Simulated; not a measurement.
# Density of states of 1T-MgBr₂ bilayer

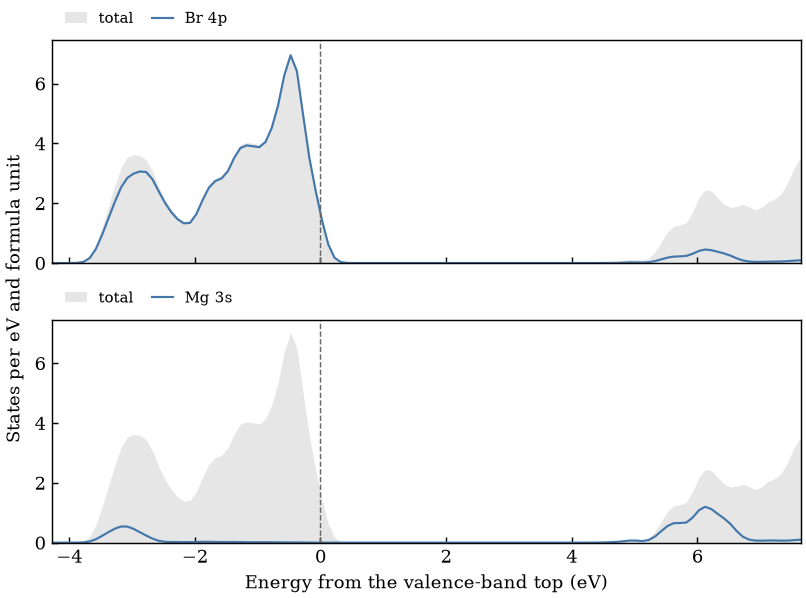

1T-MgBr₂ bilayer, with a = 3.810 Å in the plane. A PBEsol calculation by the program (a plane-wave cutoff of 420 eV and 12 × 12 × 1 k-points). The curves are smoothed (Gaussian, σ = 0.1 eV). Zero is the top of the valence band. Much of the empty weight without a curve is what the projection leaves unassigned; the run counts them as Mg 3p, though other empty shells have a part in them.

At the top of the valence band, within 1 eV of its edge, the states are Br 4p alone. The gap is 4.6 eV wide. The highest peak of filled states in the plot, at about −0.5 eV, is Br 4p alone. The upper valence band spans 3.7 eV and holds 12 electrons per formula unit.

PBEsol as a rule gives too small a gap.

Cost of the run (SCF, states at listed k-points, fields at the nuclei and DOS, PBEsol, MgBr2, 6 atoms, k-mesh 12×12×1, cutoff 420 eV): 4.8 s of wall time on 8 threads of AMD EPYC 7B13 (Zen 3), shared host.
